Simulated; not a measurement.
# Preparing Al2O3 (R-3c) as a host crystal, part 2 of 2

Before any defect goes in: Al2O3 (R-3c) at rest, and how it screens a charge.

Plane-wave PAW DFT, PBEsol; relaxation of the host's cell and atoms; PAW set soft_1 (the session's first sound run).

So far. Step 3 (Dielectric tensors of the host): The principal values of the electronic dielectric tensor are 3.26, 3.29 and 3.29. The principal values of the static dielectric tensor are 9.66, 9.66 and 11.75.

**4. Defect free supercell relaxed in its symmetry**

This step: plane-wave PAW DFT, PBEsol; relaxation of the defect-free supercell in its symmetry; PAW set soft_1.

System of this step: Al2O3 (R-3c). The cell holds 80 atoms: 32 Al and 48 O. Cell: a = 10.278 Å, b = 10.278 Å, c = 10.278 Å, α = 55.3°, β = 55.3°, γ = 55.3°.

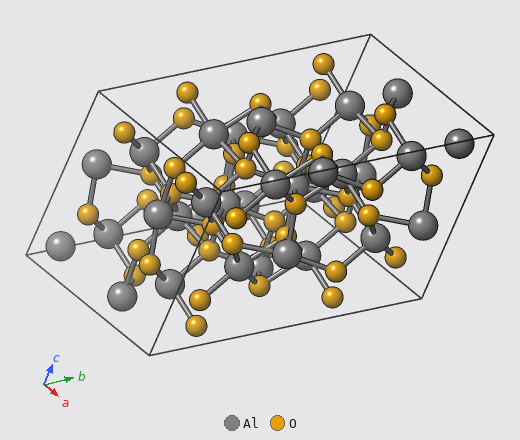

The cell of this step (aluminium grey, oxygen orange). Bonds to atoms that aren't drawn are left out.

Contents of pristine.symmetric/input.yaml:

```yaml
crystal:
  lattice:
    - [4.7733054486, 2.7558691857, 8.6752445018]
    - [-4.7733054486, 2.7558691857, 8.6752445018]
    - [0.0, -5.5117383714, 8.6752445018]
  atoms:
    - { symbol: Al, position: [0.3239765995, 0.3239765995, 0.3239765995] }
    - { symbol: Al, position: [0.4260234005, 0.4260234005, 0.4260234005] }
    - { symbol: Al, position: [0.0739765995, 0.0739765995, 0.0739765995] }
    - { symbol: Al, position: [0.1760234005, 0.1760234005, 0.1760234005] }
    - { symbol: O, position: [0.2220841464, 0.0279158536, 0.375] }
    - { symbol: O, position: [0.4720841464, 0.125, 0.2779158536] }
    - { symbol: O, position: [0.0279158536, 0.375, 0.2220841464] }
    - { symbol: O, position: [0.375, 0.2220841464, 0.0279158536] }
    - { symbol: O, position: [0.125, 0.2779158536, 0.4720841464] }
    - { symbol: O, position: [0.2779158536, 0.4720841464, 0.125] }
    - { symbol: Al, position: [0.3239765995, 0.3239765995, 0.8239765995] }
    - { symbol: Al, position: [0.4260234005, 0.4260234005, 0.9260234005] }
    - { symbol: Al, position: [0.0739765995, 0.0739765995, 0.5739765995] }
    - { symbol: Al, position: [0.1760234005, 0.1760234005, 0.6760234005] }
    - { symbol: O, position: [0.2220841464, 0.0279158536, 0.875] }
    - { symbol: O, position: [0.4720841464, 0.125, 0.7779158536] }
    - { symbol: O, position: [0.0279158536, 0.375, 0.7220841464] }
    - { symbol: O, position: [0.375, 0.2220841464, 0.5279158536] }
    - { symbol: O, position: [0.125, 0.2779158536, 0.9720841464] }
    - { symbol: O, position: [0.2779158536, 0.4720841464, 0.625] }
    - { symbol: Al, position: [0.3239765995, 0.8239765995, 0.3239765995] }
    - { symbol: Al, position: [0.4260234005, 0.9260234005, 0.4260234005] }
    - { symbol: Al, position: [0.0739765995, 0.5739765995, 0.0739765995] }
    - { symbol: Al, position: [0.1760234005, 0.6760234005, 0.1760234005] }
    - { symbol: O, position: [0.2220841464, 0.5279158536, 0.375] }
    - { symbol: O, position: [0.4720841464, 0.625, 0.2779158536] }
    - { symbol: O, position: [0.0279158536, 0.875, 0.2220841464] }
    - { symbol: O, position: [0.375, 0.7220841464, 0.0279158536] }
    - { symbol: O, position: [0.125, 0.7779158536, 0.4720841464] }
    - { symbol: O, position: [0.2779158536, 0.9720841464, 0.125] }
    - { symbol: Al, position: [0.3239765995, 0.8239765995, 0.8239765995] }
    - { symbol: Al, position: [0.4260234005, 0.9260234005, 0.9260234005] }
    - { symbol: Al, position: [0.0739765995, 0.5739765995, 0.5739765995] }
    - { symbol: Al, position: [0.1760234005, 0.6760234005, 0.6760234005] }
    - { symbol: O, position: [0.2220841464, 0.5279158536, 0.875] }
    - { symbol: O, position: [0.4720841464, 0.625, 0.7779158536] }
    - { symbol: O, position: [0.0279158536, 0.875, 0.7220841464] }
    - { symbol: O, position: [0.375, 0.7220841464, 0.5279158536] }
    - { symbol: O, position: [0.125, 0.7779158536, 0.9720841464] }
    - { symbol: O, position: [0.2779158536, 0.9720841464, 0.625] }
    - { symbol: Al, position: [0.8239765995, 0.3239765995, 0.3239765995] }
    - { symbol: Al, position: [0.9260234005, 0.4260234005, 0.4260234005] }
    - { symbol: Al, position: [0.5739765995, 0.0739765995, 0.0739765995] }
    - { symbol: Al, position: [0.6760234005, 0.1760234005, 0.1760234005] }
    - { symbol: O, position: [0.7220841464, 0.0279158536, 0.375] }
    - { symbol: O, position: [0.9720841464, 0.125, 0.2779158536] }
    - { symbol: O, position: [0.5279158536, 0.375, 0.2220841464] }
    - { symbol: O, position: [0.875, 0.2220841464, 0.0279158536] }
    - { symbol: O, position: [0.625, 0.2779158536, 0.4720841464] }
    - { symbol: O, position: [0.7779158536, 0.4720841464, 0.125] }
    - { symbol: Al, position: [0.8239765995, 0.3239765995, 0.8239765995] }
    - { symbol: Al, position: [0.9260234005, 0.4260234005, 0.9260234005] }
    - { symbol: Al, position: [0.5739765995, 0.0739765995, 0.5739765995] }
    - { symbol: Al, position: [0.6760234005, 0.1760234005, 0.6760234005] }
    - { symbol: O, position: [0.7220841464, 0.0279158536, 0.875] }
    - { symbol: O, position: [0.9720841464, 0.125, 0.7779158536] }
    - { symbol: O, position: [0.5279158536, 0.375, 0.7220841464] }
    - { symbol: O, position: [0.875, 0.2220841464, 0.5279158536] }
    - { symbol: O, position: [0.625, 0.2779158536, 0.9720841464] }
    - { symbol: O, position: [0.7779158536, 0.4720841464, 0.625] }
    - { symbol: Al, position: [0.8239765995, 0.8239765995, 0.3239765995] }
    - { symbol: Al, position: [0.9260234005, 0.9260234005, 0.4260234005] }
    - { symbol: Al, position: [0.5739765995, 0.5739765995, 0.0739765995] }
    - { symbol: Al, position: [0.6760234005, 0.6760234005, 0.1760234005] }
    - { symbol: O, position: [0.7220841464, 0.5279158536, 0.375] }
    - { symbol: O, position: [0.9720841464, 0.625, 0.2779158536] }
    - { symbol: O, position: [0.5279158536, 0.875, 0.2220841464] }
    - { symbol: O, position: [0.875, 0.7220841464, 0.0279158536] }
    - { symbol: O, position: [0.625, 0.7779158536, 0.4720841464] }
    - { symbol: O, position: [0.7779158536, 0.9720841464, 0.125] }
    - { symbol: Al, position: [0.8239765995, 0.8239765995, 0.8239765995] }
    - { symbol: Al, position: [0.9260234005, 0.9260234005, 0.9260234005] }
    - { symbol: Al, position: [0.5739765995, 0.5739765995, 0.5739765995] }
    - { symbol: Al, position: [0.6760234005, 0.6760234005, 0.6760234005] }
    - { symbol: O, position: [0.7220841464, 0.5279158536, 0.875] }
    - { symbol: O, position: [0.9720841464, 0.625, 0.7779158536] }
    - { symbol: O, position: [0.5279158536, 0.875, 0.7220841464] }
    - { symbol: O, position: [0.875, 0.7220841464, 0.5279158536] }
    - { symbol: O, position: [0.625, 0.7779158536, 0.9720841464] }
    - { symbol: O, position: [0.7779158536, 0.9720841464, 0.625] }
basis:
  ecutwfc: 420
  xc_grid: 2
hamiltonian:
  xc: pbesol
  pseudopotentials: { kind: paw, paw: { folder: soft_1 }, xc_functional: pbe }
kpoints:
  mp_grid: { grid: [1, 1, 1] }
scf:
  occupations: { method: fermi_dirac, width: 0.01 }
  max_iter: 100
  lower_state_search: "off"
output:
  forces: true
relax:
  f_tol: 0.015
  max_steps: 60
  escape_saddle: false
checkpoint:
  write: "../pristine.symmetric.run"
  compress: false
  write_wavefunctions: false
  write_every: 100000
```

Launch:

```bash
> dft run input.yaml --threads 32 --pin off --max-ram 84787MiB --backend cuda --events-out ev --progress --plain --runs-dir out --max-vram 78GiB
```

Numbers of over 12 decimals in the logs are rounded to 6 here.

The program printed:

```text
[...]
device memory: the entry about to start is reckoned to put 3.0 GiB on a device that reports 161.8 GiB free (of which the cap on the GPU budget leaves the run 78.0 GiB)
GPU FFT provider: cuFFT
GPU libraries: cuBLAS 13.8.1, cuFFT 12.4.0, cuSOLVER 12.3.2
GPU matrix products: emulated (plane waves: as basis.precision tells), large ones in fixed point in workspaces of 1.00 GiB
Crystal: 80 atoms, lattice volume = 684.717 Å³
Basis set: ecut = 420 eV, 13355 PW (Γ), exchange–correlation on 144×144×144 points (8 copies of the dense FFT grid, shifted against one another)
Bands: 272, of which v1, the nominal top of the filled ones, is band 192 counted from 1 (191 counted from 0)
Symmetry: 96 space group operations
[...]
k-points: 1
[...]
GPU buffer pool allocated for 373248 grid points (all kernels)
GPU transforms: local potential and band sums: pruned to the plane-wave sphere, on 72×72×72
[...]
SCF iter   1: F=—  HF=-43856.643809 eV  |Δ(HF+E_count)|=         —  Δρ=1.18e-1  dr2=9.08e1  Hψ=1155
[...]
SCF iter   7: F=-43830.696223 eV  HF=-43830.696223 eV  |Δ(HF+E_count)|=   7.15e-6  Δρ=4.47e-6  dr2=9.71e-8  Hψ=699
SCF 1 converged in 7 iterations: F = -43830.696223 eV  dr2 = 9.71e-8
[...]
relax step   1: F+E_penalty+E_count = -43830.69622342 eV  Δ(F+E_penalty+E_count) = +0.000e0 eV  max|allowed force component| = 3.414e-2 eV/Å  Δτ_max = 0.0000 Å  (7 SCF iters, dr2 threshold 5.63e-6 eV, accepted)
[...]
relax step   2: F+E_penalty+E_count = -43830.69707953 eV  Δ(F+E_penalty+E_count) = -8.561e-4 eV  max|allowed force component| = 1.643e-2 eV/Å  Δτ_max = 0.0009 Å  (4 SCF iters, accepted)
SCF iter   1: F=—  HF=-43830.695794 eV  |Δ(HF+E_count)|=         —  Δρ=9.68e-5  dr2=7.68e-5  Hψ=515
[...]
SCF iter   4: F=-43830.697384 eV  HF=-43830.697384 eV  |Δ(HF+E_count)|=   2.25e-8  Δρ=2.32e-6  dr2=2.19e-8  Hψ=661
SCF 3 converged in 4 iterations: F = -43830.697384 eV  dr2 = 2.19e-8
relax step   3: F+E_penalty+E_count = -43830.69738379 eV  Δ(F+E_penalty+E_count) = -3.043e-4 eV  max|allowed force component| = 1.061e-2 eV/Å  Δτ_max = 0.0005 Å  (4 SCF iters, accepted)
SCF converged after 4 iterations
Free energy (F): -43830.697384 eV
[...]
Internal energy: -43830.697384 eV  (E = F + TS)
E sigma→0 (E₀):  -43830.697384 eV
Fermi energy:    10.533466 eV
[...]
--- Forces (eV/Å), atoms counted from 1 ---
  atom   1  Al    -0.00000000     0.00000000    -0.01060813
  atom   2  Al     0.00000000     0.00000000     0.01060813
  atom   3  Al    -0.00000000     0.00000000    -0.01060813
  atom   4  Al     0.00000000    -0.00000000     0.01060813
  atom   5  O     -0.00341054    -0.00000000    -0.00000000
  atom   6  O     -0.00170527    -0.00295361    -0.00000000
  [... 74 more lines of this table ...]
  max |Σ_I F_I| component: 4.34e-17 eV/Å
--- Relaxed structure (3 steps of the walk, 3 accepted, 0 SCFs on fresh bases) ---
  F+E_penalty+E_count = -43830.69738379 eV   max|allowed force component| = 1.061e-2 eV/Å
  atoms:
    - { symbol: Al, position: [0.323984, 0.323984, 0.323984] }
    - { symbol: Al, position: [0.426016, 0.426016, 0.426016] }
    - { symbol: Al, position: [0.073984, 0.073984, 0.073984] }
    - { symbol: Al, position: [0.176016, 0.176016, 0.176016] }
    - { symbol: O, position: [0.221941, 0.028059, 0.375000] }
    - { symbol: O, position: [0.471941, 0.125000, 0.278059] }
  [... 74 more lines of this table ...]
```

Run time: 2.4 s. Hardware: 1 × NVIDIA GB200 with 32 threads of Arm Neoverse V2, shared host; peak memory 0.97 GiB; 6.7 s of CPU time.

Hardly anything moved in the relaxation; the energy changed by under 0.2 meV an atom.

**5. Defect free supercell relaxed from displaced atoms**

This step: plane-wave PAW DFT, PBEsol; relaxation of the defect-free supercell from random displacements, a test of the host's stability; PAW set soft_1.

pristine.rattled/input.yaml, as its differences from pristine.symmetric/input.yaml of step 4:

```diff
@@ -102,6 +102,6 @@
   f_tol: 0.015
-  max_steps: 60
-  escape_saddle: false
+  max_steps: 120
+  random_displacement: { amplitude: 0.06, seed: 3229 }
 checkpoint:
-  write: "../pristine.symmetric.run"
+  write: "../pristine.rattled.run"
   compress: false
```

The program printed:

```text
[...]
Crystal: 80 atoms, lattice volume = 684.717 Å³
Basis set: ecut = 420 eV, 13355 PW (Γ), exchange–correlation on 144×144×144 points (8 copies of the dense FFT grid, shifted against one another)
Bands: 272, of which v1, the nominal top of the filled ones, is band 192 counted from 1 (191 counted from 0)
Symmetry: 1 space group operations
k-points: 1
[...]
SCF iter   1: F=—  HF=-43854.307927 eV  |Δ(HF+E_count)|=         —  Δρ=1.19e-1  dr2=9.24e1  Hψ=1156
[...]
SCF iter   2: F=—  HF=-43829.408288 eV  |Δ(HF+E_count)|=    2.49e1  Δρ=4.18e-2  dr2=6.04e0  Hψ=518
[...]
SCF iter   9: F=-43827.823082 eV  HF=-43827.823082 eV  |Δ(HF+E_count)|=   1.89e-6  Δρ=4.72e-6  dr2=8.38e-8  Hψ=761
SCF 1 converged in 9 iterations: F = -43827.823082 eV  dr2 = 8.38e-8
[...]
relax step   1: F+E_penalty+E_count = -43827.82308193 eV  Δ(F+E_penalty+E_count) = +0.000e0 eV  max|allowed force component| = 2.206e0 eV/Å  Δτ_max = 0.0000 Å  (9 SCF iters, dr2 threshold 5.63e-6 eV, accepted)
[...]
relax step   2: F+E_penalty+E_count = -43829.75529582 eV  Δ(F+E_penalty+E_count) = -1.932e0 eV  max|allowed force component| = 1.261e0 eV/Å  Δτ_max = 0.0567 Å  (5 SCF iters, dr2 threshold 1.00e-4 eV, accepted)
relax step   3: F+E_penalty+E_count = -43830.69719491 eV  Δ(F+E_penalty+E_count) = -9.419e-1 eV  max|allowed force component| = 1.998e-2 eV/Å  Δτ_max = 0.0620 Å  (5 SCF iters, dr2 threshold 9.94e-5 eV, accepted)
relax step   4: F+E_penalty+E_count = -43830.69720569 eV  Δ(F+E_penalty+E_count) = -1.079e-5 eV  max|allowed force component| = 1.966e-2 eV/Å  Δτ_max = 0.0000 Å  (4 SCF iters, accepted)
[...]
SCF iter   1: F=—  HF=-43830.695847 eV  |Δ(HF+E_count)|=         —  Δρ=1.59e-4  dr2=1.41e-4  Hψ=516
[...]
SCF iter   5: F=-43830.697492 eV  HF=-43830.697492 eV  |Δ(HF+E_count)|=   5.32e-9  Δρ=1.23e-6  dr2=7.76e-9  Hψ=681
SCF 5 converged in 5 iterations: F = -43830.697492 eV  dr2 = 7.76e-9
[...]
relax step   5: F+E_penalty+E_count = -43830.69749219 eV  Δ(F+E_penalty+E_count) = -2.865e-4 eV  max|allowed force component| = 4.170e-4 eV/Å  Δτ_max = 0.0024 Å  (5 SCF iters, accepted)
SCF converged after 5 iterations
Free energy (F): -43830.697492 eV
[...]
Internal energy: -43830.697492 eV  (E = F + TS)
E sigma→0 (E₀):  -43830.697492 eV
Fermi energy:    10.533697 eV
[...]
--- Forces (eV/Å), atoms counted from 1 ---
  atom   1  Al     0.00013939    -0.00016330     0.00006251
  atom   2  Al    -0.00011815     0.00006262     0.00001961
  atom   3  Al     0.00018874     0.00004526     0.00033313
  atom   4  Al    -0.00001279     0.00007478     0.00036525
  atom   5  O     -0.00004791    -0.00001205     0.00001686
  atom   6  O      0.00011719     0.00000210    -0.00018901
  [... 74 more lines of this table ...]
  max |Σ_I F_I| component: 1.97e-5 eV/Å
--- Relaxed structure (5 steps of the walk, 5 accepted, 0 SCFs on fresh bases) ---
  F+E_penalty+E_count = -43830.69749219 eV   max|allowed force component| = 4.170e-4 eV/Å
  atoms:
    - { symbol: Al, position: [0.324696, 0.323873, 0.323289] }
    - { symbol: Al, position: [0.426777, 0.425948, 0.425367] }
    - { symbol: Al, position: [0.074692, 0.073872, 0.073287] }
    - { symbol: Al, position: [0.176773, 0.175944, 0.175367] }
    - { symbol: O, position: [0.222666, 0.027978, 0.374329] }
    - { symbol: O, position: [0.472666, 0.124913, 0.277396] }
  [... 74 more lines of this table ...]
```

Wall time 3.5 s (1 × NVIDIA GB200 with 32 threads); peak memory 0.95 GiB.

Relaxation path:

```csv
step,energy less that of the first step (eV),largest force component (eV/Å)
1,0.0000,2.2061
2,-1.9322,1.2610
3,-2.8741,0.0200
4,-2.8741,0.0197
5,-2.8744,0.0004
```

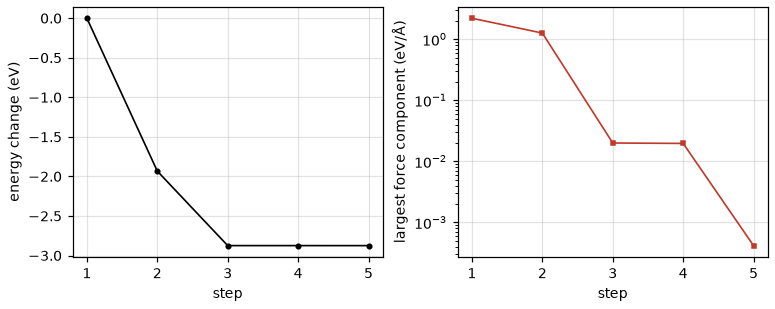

Energy and largest force along the relaxation.

The relaxation ends 36 meV an atom lower than the displaced start, with a largest force component of 4.2e-4 eV/Å.

**6. Host on a dense mesh**

This step: plane-wave PAW DFT, PBEsol; single point of the defect-free host, a test of the k-point sampling; PAW set soft_1.

System of this step: Al2O3 (R-3c). The structure is trigonal, space group R-3c (No. 167). Conventional cell: a = 4.773 Å, b = 4.773 Å, c = 13.013 Å, α = 90.00°, β = 90.00°, γ = 120.00°. Al has 6 O at 1.86 to 1.97 Å nearest. Nearest to O lie 4 Al at 1.86 to 1.97 Å. Farther neighbours and most contacts between anions are not listed.

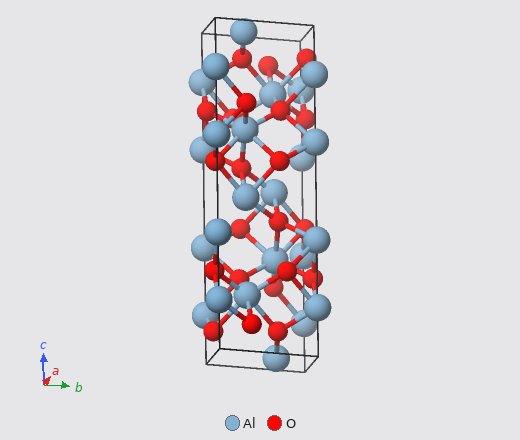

The cell of this step (aluminium light blue, oxygen red). Some periodic images of atoms are drawn too.

Contents of dense/input.yaml:

```yaml
crystal:
  lattice:
    - [2.3866527243, 1.3779345928, 4.3376222509]
    - [-2.3866527243, 1.3779345928, 4.3376222509]
    - [0.0, -2.7558691857, 4.3376222509]
  atoms:
    - { symbol: Al, position: [0.647953199, 0.647953199, 0.647953199] }
    - { symbol: Al, position: [0.852046801, 0.852046801, 0.852046801] }
    - { symbol: Al, position: [0.147953199, 0.147953199, 0.147953199] }
    - { symbol: Al, position: [0.352046801, 0.352046801, 0.352046801] }
    - { symbol: O, position: [0.4441682928, 0.0558317072, 0.75] }
    - { symbol: O, position: [0.9441682928, 0.25, 0.5558317072] }
    - { symbol: O, position: [0.0558317072, 0.75, 0.4441682928] }
    - { symbol: O, position: [0.75, 0.4441682928, 0.0558317072] }
    - { symbol: O, position: [0.25, 0.5558317072, 0.9441682928] }
    - { symbol: O, position: [0.5558317072, 0.9441682928, 0.25] }
basis:
  ecutwfc: 420
  xc_grid: 2
hamiltonian:
  xc: pbesol
  pseudopotentials: { kind: paw, paw: { folder: soft_1 }, xc_functional: pbe }
kpoints:
  mp_grid: { grid: [7, 7, 7] }
scf:
  occupations: { method: fermi_dirac, width: 0.01 }
  max_iter: 100
  lower_state_search: "off"
checkpoint:
  write: "../dense.run"
  compress: false
  write_wavefunctions: false
  write_every: 100000
```

The program printed:

```text
[...]
GPU FFT provider: cuFFT
GPU libraries: cuBLAS 13.8.1, cuFFT 12.4.0, cuSOLVER 12.3.2
[...]
Crystal: 10 atoms, lattice volume = 85.590 Å³
Basis set: ecut = 420 eV, 1653 PW (Γ), exchange–correlation on 72×72×72 points (8 copies of the dense FFT grid, shifted against one another)
Bands: 34, of which v1, the nominal top of the filled ones, is band 24 counted from 1 (23 counted from 0)
Symmetry: 12 space group operations
[...]
k-points: 44 of 343
[...]
GPU buffer pool allocated for 46656 grid points (all kernels)
[...]
SCF iter   1: F=—  HF=-5482.115043 eV  |Δ(HF+E_count)|=         —  Δρ=1.18e-1  dr2=1.13e1  Hψ=7608
[...]
SCF iter   7: F=-5478.895609 eV  HF=-5478.895609 eV  |Δ(HF+E_count)|=   7.88e-7  Δρ=4.51e-6  dr2=1.26e-8  Hψ=3358
SCF 1 converged in 7 iterations: F = -5478.895609 eV  dr2 = 1.26e-8
[...]
SCF converged after 7 iterations
Free energy (F): -5478.895609 eV
[...]
Internal energy: -5478.895609 eV  (E = F + TS)
E sigma→0 (E₀):  -5478.895609 eV
Fermi energy:    10.526877 eV
[...]
```

Run time: 1.4 s. Hardware: 1 × NVIDIA GB200 with 32 threads; peak memory 0.95 GiB; 2.5 s of CPU time.

**7. Defect free supercell at the zone centre**

System of this step: Al2O3 (R-3c). The cell holds 80 atoms: 32 Al and 48 O. Its edges and angles: a = 10.278 Å, b = 10.278 Å, c = 10.278 Å, α = 55.3°, β = 55.3°, γ = 55.3°.

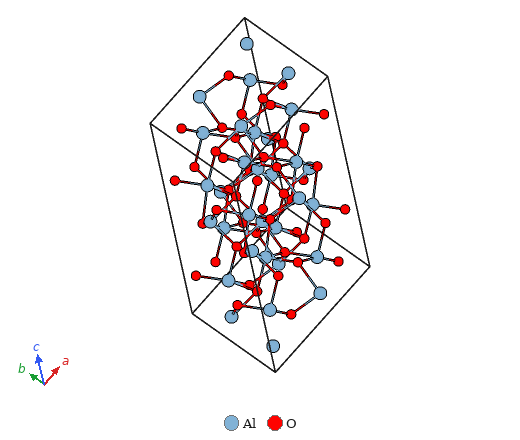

The cell of this step (aluminium light blue, oxygen red). Bonds to atoms that aren't drawn are left out.

pristine.sampling_gamma/input.yaml, as its differences from pristine.rattled/input.yaml of step 5:

```diff
@@ -98,10 +98,4 @@
   lower_state_search: "off"
-output:
-  forces: true
-relax:
-  f_tol: 0.015
-  max_steps: 120
-  random_displacement: { amplitude: 0.06, seed: 3229 }
 checkpoint:
-  write: "../pristine.rattled.run"
+  write: "../pristine.sampling_gamma.run"
   compress: false
```

The program printed:

```text
[...]
GPU FFT provider: cuFFT
GPU libraries: cuBLAS 13.8.1, cuFFT 12.4.0, cuSOLVER 12.3.2
[...]
Crystal: 80 atoms, lattice volume = 684.717 Å³
Basis set: ecut = 420 eV, 13355 PW (Γ), exchange–correlation on 144×144×144 points (8 copies of the dense FFT grid, shifted against one another)
Bands: 272, of which v1, the nominal top of the filled ones, is band 192 counted from 1 (191 counted from 0)
Symmetry: 96 space group operations
[...]
k-points: 1
[...]
GPU buffer pool allocated for 373248 grid points (all kernels)
[...]
SCF iter   1: F=—  HF=-43856.643812 eV  |Δ(HF+E_count)|=         —  Δρ=1.18e-1  dr2=9.08e1  Hψ=1155
[...]
SCF iter   8: F=-43830.696223 eV  HF=-43830.696223 eV  |Δ(HF+E_count)|=   3.50e-8  Δρ=5.10e-7  dr2=1.28e-9  Hψ=494
SCF 1 converged in 8 iterations: F = -43830.696223 eV  dr2 = 1.28e-9
[...]
SCF converged after 8 iterations
Free energy (F): -43830.696223 eV
[...]
Internal energy: -43830.696223 eV  (E = F + TS)
E sigma→0 (E₀):  -43830.696223 eV
Fermi energy:    10.530725 eV
[...]
```

Wall time 1.5 s (1 × NVIDIA GB200 with 32 threads); peak memory 1 GiB.

**8. What came out**

```json
{
  "primitive cell vectors, lengths": "5.139, 5.139, 5.139 Å",
  "electronic dielectric constant": "principal values (3.26, 3.29, 3.29)",
  "static dielectric constant": "principal values (9.66, 9.66, 11.75)",
  "gap on the k-mesh of the response run (PBEsol)": "6.04 eV",
  "supercell relaxed in its symmetry less the displaced and relaxed one": "0.000 eV",
  "energy an atom at the zone centre alone less that on the dense mesh": "0.006 eV"
}
```

In words: Step 5: The energy fell by 2.874 eV from the randomly displaced start; the atoms end within 0.005 Å of the sites as typed, once the mean shift is taken out. The displaced cell ends within 0.01 eV of the symmetric one relaxed in its symmetry, so no lower structure shows in this supercell. The k-mesh can miss the band edges, so this gap is an upper bound at this level. All at zero temperature.

[Logs are printed without paths, hosts, clocks, repeated set-up lines and the standing remarks that a program may print on its own settings, such as how far it seeks lower states.]

[Hosts, paths, dates, database ids (printed as entryN), source tags and the programs' standing remarks are cut or masked in the printed files.]

[Runs of the host that timed out are not shown.]

[For some hosts the program warned that the k-mesh of the response run may be too coarse for force constants and the static dielectric constant; such warnings are not always shown.]
